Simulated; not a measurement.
# Single-point calculation of TiSi$_{2}$

TiSi$_{2}$ (slab, 12 atoms in the cell), computed with DFT, r2SCAN, plane waves, PAW, no spin polarisation.

The structure derives from an entry of the Crystallography Open Database. Figures and captions count atoms from 1; the log counts them from 0 in places.

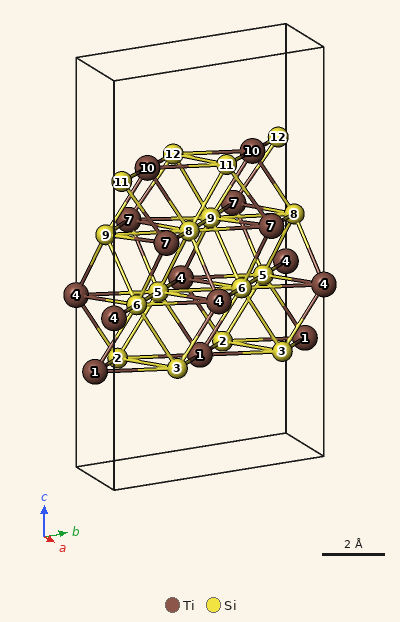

Fig. 1: The structure (ball-and-stick view of the 1 × 2 repeat of the cell, with the vacuum cut short, seen slightly off an axis; atoms are numbered from 1 in the order of the input). An atom can appear more than once, as a periodic image.

## The input
```yaml
crystal:
  lattice:
    - [4.7597362629, 0.0, 0.0]
    - [-2.3588725782, 4.1341032222, 0.0]
    - [0.0, 0.0, 23.3871663438]
  atoms:
    - { symbol: Ti, position: [0.5, 0.0, 0.3634471947] }
    - { symbol: Si, position: [0.1626699717, 0.3373300283, 0.3634471947] }
    - { symbol: Si, position: [0.8373300283, 0.6626699717, 0.3634471947] }
    - { symbol: Ti, position: [0.0, 0.0, 0.4544823982] }
    - { symbol: Si, position: [0.3373300283, 0.6626699717, 0.4544823982] }
    - { symbol: Si, position: [0.6626699717, 0.3373300283, 0.4544823982] }
    - { symbol: Ti, position: [0.0, 0.5, 0.5480989095] }
    - { symbol: Si, position: [0.6628751591, 0.8393579257, 0.5460120733] }
    - { symbol: Si, position: [0.3371248409, 0.1606420743, 0.5460120733] }
    - { symbol: Ti, position: [0.5, 0.5, 0.6369532767] }
    - { symbol: Si, position: [0.8251354972, 0.1372213701, 0.6371462524] }
    - { symbol: Si, position: [0.1748645028, 0.8627786299, 0.6371462524] }
basis:
  ecutwfc: 500
  xc_grid: 2
kpoints:
  mp_grid: { grid: [7, 7, 1] }
hamiltonian:
  xc: r2scan
scf:
  occupations: { method: gaussian, width: 0.1 }
  mixing: { algorithm: msr1, beta: 0.5 }
output:
  forces: true
  eigenvalues: true
efield:
  axis: 3
  dipole_correction: true
  ramp_width: 0.04
```

Machine: 4 threads of Arm Neoverse V2, 24 GiB of memory available, shared host.

Launched with:
```bash
dft run input.yaml --threads 4 --pin off --max-ram 10240MiB --backend cpu --events-out ev --progress --plain --runs-dir out
```

## Log
```
Engine: dft, aarch64-unknown-linux-gnu
Pseudopotentials: kind: paw
Pseudopotential: Ti, paw, valence charge 12, recommended cutoff 500 eV (meta_gga), Ti.paw
Pseudopotential: Si, paw, valence charge 4, recommended cutoff 500 eV (meta_gga), Si.paw
Functional definition: r2SCAN
  parameter k0 = 0.174
  parameter k1 = 0.065
  parameter a1 = 4.9479
  exchange = r2scan_x(k0 = k0, k1 = k1, a1 = a1)
  correlation = r2scan_c
Crystal: 12 atoms, lattice volume = 460.195 Å³
Basis set: ecut = 500 eV, 11623 PW (Γ), exchange–correlation on 72×72×360 points (8 copies of the dense FFT grid, shifted against one another)
Bands: 52, of which v1, the nominal top of the filled ones, is band 40 counted from 1 (39 counted from 0)
Symmetry: 2 space group operations
Space group: P2 (ITA 3), of the structure as read, at distance tolerance 7.7e-5 Å
k-points: 25 of 49
Non-local potential: Ti, projectors of the file, l = 0: 3, l = 1: 2, l = 2: 3, l = 3: 1
Non-local potential: Si, projectors of the file, l = 0: 2, l = 1: 2, l = 2: 2
PAW form: soft (Blöchl's): semilocal exchange-correlation on the pseudo side does not see the compensation charge
PAW frozen core: Ti, regenerated for the run's functional (the file was generated under x = pbe(κ = 0.804, μ = 0.2195149727645171), c = pbe(β = 0.06672455060314922))
PAW frozen core: Si, regenerated for the run's functional (the file was generated under x = pbe(κ = 0.804, μ = 0.2195149727645171), c = pbe(β = 0.06672455060314922))
PAW one-centre angular grid: Ti, 590 points (default); XC on 160 Gauss nodes
PAW one-centre angular grid: Si, 302 points (default); XC on 160 Gauss nodes
Initial density: superposition of atomic densities (neutral atoms: chi_scale 0, normalization atom), corrected by the library's trained network
Initial wavefunctions: pseudopotential atomic-orbital guess
Functional: x = r2scan, c = r2scan; τ floored in thin density (d = 2e-4 eV/Å³)
SCF iter   1: F=—  HF=-15131.160384 eV  |F-HF|=—  |Δ(HF+E_count)|=         —  Δρ=7.33e-3  dr2=5.56e-1  dr2_τ=9.71e-2  ethr=1.77e-3  p=0.006 e·Å  D=2.37e-3 V/Å  ΔV_dip=-0.06 eV  dr2_dipole=1.44e-3  V_vac-E_F(+/−)=3.87/3.92 eV  ⟨swp⟩=9.9  Hψ=7062  notcnv=0
efield: sawtooth ramp at fractional position 0.9803 (placed from the atoms, in the widest stretch of the axis that holds none; the zero of the levels goes with the place), width 0.0400; the density the first Hamiltonian is built on has a dipole p = 0.006 e·Å; the dipole correction subtracts the counter field D = 2.37e-3 V/Å, which shifts the + side's vacuum level by -0.06 eV against the − side's; the planar-averaged density in the ramp window peaks in size at 4.7e-6 e/Å³
preconditioner: auto → LDOS  [metal: Δε(μ)=0.018 eV  Ē_g=6.126 eV  σ=0.100 eV  W_gap=0.10  n_scr=80 (ndim 8)  ℏωp=12.0 eV  f_vac=0.549  D(μ)=7.64/eV (n_scr^D=54)  β=0.5 kept]
SCF iter   2: F=—  HF=-15131.335996 eV  |F-HF|=—  |Δ(HF+E_count)|=   1.76e-1  Δρ=3.25e-3  dr2=9.71e-2  dr2_τ=1.70e-3  ethr=6.95e-4  p=0.011 e·Å  D=4.35e-3 V/Å  ΔV_dip=-0.10 eV  dr2_dipole=5.21e-3  V_vac-E_F(+/−)=3.75/3.86 eV  ⟨swp⟩=3.0  Hψ=2561  notcnv=0  defer=109
SCF iter   3: F=—  HF=-15131.344350 eV  |F-HF|=—  |Δ(HF+E_count)|=   8.35e-3  Δρ=8.64e-4  dr2=6.43e-3  dr2_τ=1.97e-4  ethr=1.21e-4  p=0.016 e·Å  D=6.36e-3 V/Å  ΔV_dip=-0.15 eV  dr2_dipole=7.59e-4  V_vac-E_F(+/−)=3.66/3.81 eV  ⟨swp⟩=2.8  Hψ=2015  notcnv=0  defer=109
SCF iter   4: F=—  HF=-15131.346197 eV  |F-HF|=—  |Δ(HF+E_count)|=   1.85e-3  Δρ=3.04e-4  dr2=1.01e-3  dr2_τ=1.38e-5  ethr=8.04e-6  p=0.018 e·Å  D=7.22e-3 V/Å  ΔV_dip=-0.17 eV  dr2_dipole=2.36e-4  V_vac-E_F(+/−)=3.63/3.80 eV  ⟨swp⟩=2.7  Hψ=2356  notcnv=0  defer=109
SCF iter   5: F=—  HF=-15131.346363 eV  |F-HF|=—  |Δ(HF+E_count)|=   1.66e-4  Δρ=1.14e-4  dr2=1.72e-4  dr2_τ=2.31e-6  ethr=1.26e-6  p=0.019 e·Å  D=7.62e-3 V/Å  ΔV_dip=-0.18 eV  dr2_dipole=4.41e-5  V_vac-E_F(+/−)=3.62/3.80 eV  ⟨swp⟩=2.1  Hψ=1827  notcnv=0  defer=109
SCF iter   6: F=—  HF=-15131.346402 eV  |F-HF|=—  |Δ(HF+E_count)|=   3.88e-5  Δρ=3.53e-5  dr2=1.86e-5  dr2_τ=5.35e-7  ethr=2.14e-7  p=0.020 e·Å  D=7.98e-3 V/Å  ΔV_dip=-0.19 eV  dr2_dipole=2.20e-6  V_vac-E_F(+/−)=3.62/3.81 eV  ⟨swp⟩=2.1  Hψ=1745  notcnv=0  defer=109
SCF iter   7: F=—  HF=-15131.346496 eV  |F-HF|=—  |Δ(HF+E_count)|=   9.45e-5  Δρ=1.08e-5  dr2=2.01e-6  dr2_τ=3.45e-8  ethr=2.33e-8  p=0.021 e·Å  D=8.11e-3 V/Å  ΔV_dip=-0.19 eV  dr2_dipole=2.11e-7  V_vac-E_F(+/−)=3.62/3.81 eV  ⟨swp⟩=2.0  Hψ=1869  notcnv=0  defer=109
SCF iter   8: F=—  HF=-15131.346497 eV  |F-HF|=—  |Δ(HF+E_count)|=   8.90e-7  Δρ=4.34e-6  dr2=1.82e-7  dr2_τ=6.03e-9  ethr=2.51e-9  p=0.021 e·Å  D=8.20e-3 V/Å  ΔV_dip=-0.19 eV  dr2_dipole=2.02e-8  V_vac-E_F(+/−)=3.62/3.82 eV  ⟨swp⟩=2.1  Hψ=1808  notcnv=0  defer=109
SCF iter   9: F=-15131.346497 eV  HF=-15131.346497 eV  |F-HF|=3.35e-9  |Δ(HF+E_count)|=   8.31e-8  Δρ=1.56e-6  dr2=2.18e-8  dr2_τ=3.44e-10  ethr=1.25e-10  p=0.021 e·Å  D=8.23e-3 V/Å  ΔV_dip=-0.19 eV  dr2_dipole=9.29e-10  V_vac-E_F(+/−)=3.62/3.82 eV  ⟨swp⟩=18.9  Hψ=7397  notcnv=0
SCF 1 converged in 9 iterations: F = -15131.346497 eV  dr2 = 2.18e-8
  greatest PAW one-centre occupation: 1.002 electrons in one spin orbital (limit 2), on the Ti atom at site 3 (counted from 0), in its partial waves of l = 1
```

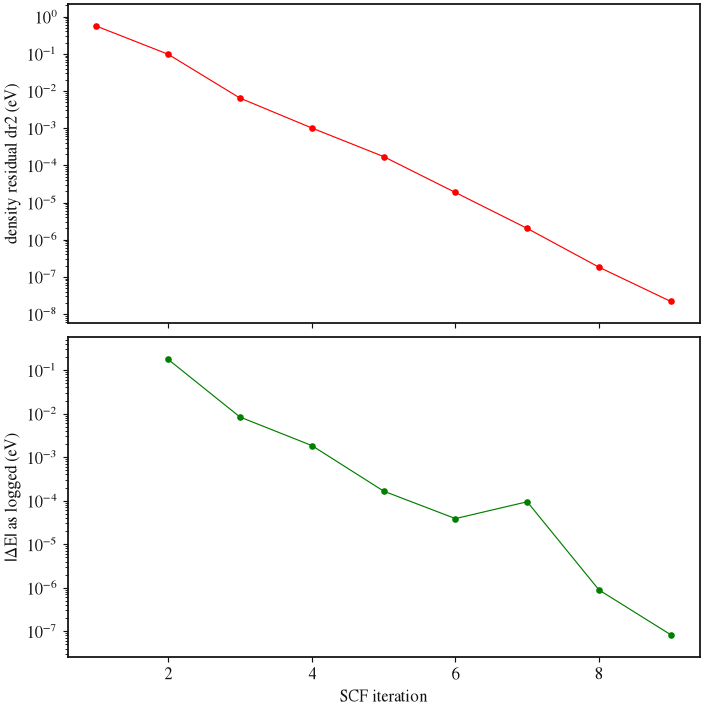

Fig. 2: Convergence of the self-consistent field: density residual dr2 and size of the energy change against the SCF iteration. The residual falls at every step.

```
SCF converged after 9 iterations
Free energy (F): -15131.346497 eV
Harris-Foulkes:  -15131.346497 eV  (|F-HF|=3.35e-9)
Internal energy: -15131.307848 eV  (E = F + TS)
E sigma→0 (E₀):  -15131.327172 eV
Entropy (-TS):   -0.038649 eV (-3.221 meV/atom)
Fermi energy:    2.453766 eV
Dipole field:    D = 0.008258 V/Å  (p = 0.021001 e·Å, saw-weighted, corrected)
Work function:   Φ+ = 3.6233 eV   Φ− = 3.8164 eV
Levels:          The Fermi level and band energies are counted from a zero that moves with the ramp; work functions are not
--- Per-component energies (eV) ---
  E_band       = -1323.453738
  E_kinetic    = 1424.372694
  E_local      = -51077.173306  (includes V_loc(G=0)·N_el)
  E_nonlocal   = 225.304565
  E_hartree    = 24865.840294
  E_xc         = -789.086847
  E_vxc        = -940.074330  (∫ρ·V_xc dr)
  E_paw        = -8382.668855  (= ΣΔE_a)
  E_vpaw       = -741.552214  (= ΣTr[D̂ρ^β])
  E_aug_tail   = 0.000411  (compensation charges beyond the density's cutoff)
  E_vtau       = 53.972619  (kinetic-family band-sum trace: ∫τ·v_τ [+ j·A + Jᵃ·Aᵃ] dr)
  E_efield     = 0.000087  (sawtooth field / dipole correction)
  E_vefield    = -0.003833  (∫n·V_field dr)
  E_ewald      = 18603.728402
  E_core_change = -1.625292  (= ΣΔE_core)
  E_smearing   = -0.038649  (= −TS)
  E_closure    = 0.000000  (closes the sum)
  Σ components = -15131.346497   (vs F -15131.346497, Δ=0.00e0)
--- Forces (eV/Å), atoms counted from 1 ---
  atom   1  Ti    -0.00000000    -0.00000000    -0.08936832
  atom   2  Si    -0.05024221     0.21184381    -0.04171378
  atom   3  Si     0.05024221    -0.21184381    -0.04171378
  atom   4  Ti     0.00000000     0.00000000     0.08070724
  atom   5  Si     0.00066172    -0.22876984     0.03932313
  atom   6  Si    -0.00066172     0.22876984     0.03932313
  atom   7  Ti     0.00000000     0.00000000     0.01557545
  atom   8  Si    -0.00376652    -0.00771481    -0.00063740
  atom   9  Si     0.00376652     0.00771481    -0.00063740
  atom  10  Ti    -0.00000000     0.00000000    -0.00646767
  atom  11  Si    -0.00227579     0.00567386     0.00325565
  atom  12  Si     0.00227579    -0.00567386     0.00325565
  max |Σ_I F_I| component: 9.02e-4 eV/Å
--- Band table (eV; the first three rows and the last of 25) ---
  k-point 0: bands = ["-56.9511", "-56.9166", "-56.4607", "-56.3751", "-32.3481", "-32.3011", "-32.1570", "-32.1156", "-32.0783", "-32.0710", "-31.7606", "-31.7267", "-31.6884", "-31.6498", "-31.6458", "-31.5977", "-10.7357", "-9.6124", "-7.7728", "-5.7184", "-3.5736", "-3.2603", "-2.9950", "-2.9762", "-2.5271", "-2.3688", "-2.0010", "-1.5170", "-1.4472", "-1.2510", "-0.8403", "-0.4107", "0.1234", "0.1931", "0.3415", "0.3821", "0.8202", "0.9648", "1.0971", "2.4508", "2.6245", "2.7264", "2.8313", "3.0590", "3.3024", "3.3756", "3.4905", "4.0265", "5.5328", "5.6235", "5.6541", "5.7317"]
  k-point 1: bands = ["-56.9511", "-56.9165", "-56.4606", "-56.3752", "-32.3480", "-32.3010", "-32.1579", "-32.1165", "-32.0786", "-32.0712", "-31.7615", "-31.7289", "-31.6893", "-31.6506", "-31.6422", "-31.5985", "-10.5600", "-9.4636", "-7.6315", "-5.6105", "-4.6991", "-3.5521", "-3.4900", "-3.2516", "-2.9535", "-2.7078", "-1.5678", "-1.2379", "-0.8217", "-0.6720", "-0.5560", "-0.2584", "-0.1047", "0.0630", "0.7229", "0.8186", "0.9428", "1.0498", "1.1086", "2.3231", "2.3865", "2.6618", "2.7133", "2.9321", "3.1462", "3.2892", "3.4726", "3.9786", "5.1817", "5.3133", "5.3976", "5.4353"]
  k-point 2: bands = ["-56.9511", "-56.9165", "-56.4603", "-56.3754", "-32.3478", "-32.3008", "-32.1599", "-32.1186", "-32.0792", "-32.0717", "-31.7635", "-31.7334", "-31.6909", "-31.6517", "-31.6357", "-31.6005", "-10.0585", "-9.0792", "-7.2651", "-6.0742", "-5.3138", "-4.6750", "-4.1990", "-4.0815", "-2.9571", "-2.7670", "-1.6171", "-1.5875", "-0.7698", "-0.6609", "-0.2938", "-0.2001", "0.7479", "0.8515", "0.9487", "1.0083", "1.2494", "1.4745", "1.7036", "2.1437", "2.4902", "2.6346", "2.8682", "2.9509", "3.1359", "3.3819", "3.6121", "3.7424", "4.7376", "4.8797", "4.9873", "5.0484"]
  k-point 24: bands = ["-56.9509", "-56.9163", "-56.4607", "-56.3752", "-32.3496", "-32.3033", "-32.1583", "-32.1169", "-32.0833", "-32.0757", "-31.7551", "-31.7319", "-31.6934", "-31.6506", "-31.6409", "-31.5996", "-9.5430", "-8.3830", "-7.4914", "-6.9189", "-6.2897", "-5.3292", "-4.2978", "-3.7477", "-2.8456", "-2.7860", "-1.7253", "-1.2166", "-0.6859", "-0.6156", "-0.2251", "0.1503", "0.4400", "0.5797", "0.9971", "1.1408", "1.4372", "1.6045", "1.7597", "2.2265", "2.4938", "2.6664", "2.9288", "3.3014", "3.5353", "3.8148", "4.0189", "4.1148", "4.3797", "4.9177", "5.0391", "5.1644"]
```

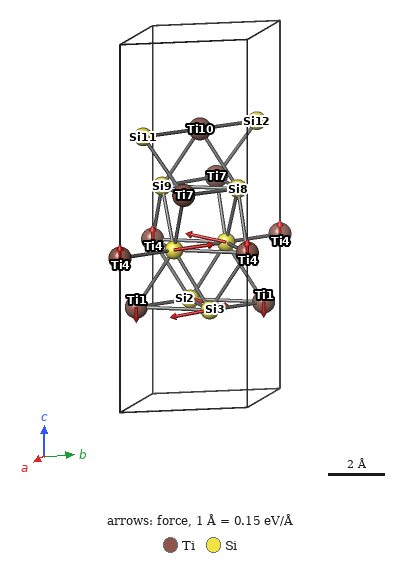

Fig. 3: Forces on the atoms as red arrows (ball-and-stick view of the cell of the calculation, with the vacuum cut short, seen slightly off an axis; atoms are numbered from 1 in the order of the input); the smallest are left out. The largest act on Si5, Si6 (0.23 eV/Å); Si2, Si3 (0.22 eV/Å); Ti1 (0.09 eV/Å); Ti4 (0.08 eV/Å). The geometry is not a stationary point of this energy.

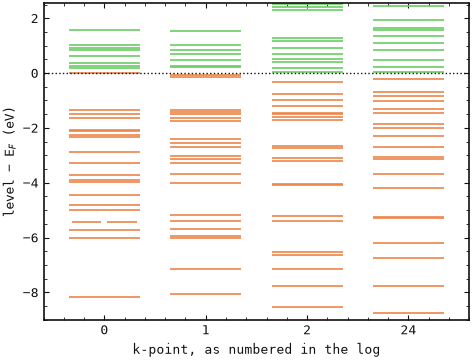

Fig. 4: Kohn–Sham levels near the Fermi level (dotted) at the few k-points that the log prints; levels within 0.02 eV of each other stand side by side. The system is metallic on the full mesh.

## Key numbers

| quantity | value |
| --- | --- |
| outcome | converged |
| electrons treated | 80 |
| free energy | −15131.3465 eV |
| Fermi energy | 2.454 eV |
| gap on the k-point mesh | none (metallic) |
| largest force (length of the vector) | 0.232 eV/Å |
| wall time | 29 s (CPU time 1.9 min) |
| peak memory | 1.5 GiB |

## Notes

Settings chosen away from the usual ones: scf.mixing.algorithm set to msr1; scf.mixing.beta set to 0.5; basis.xc_grid set to 2.
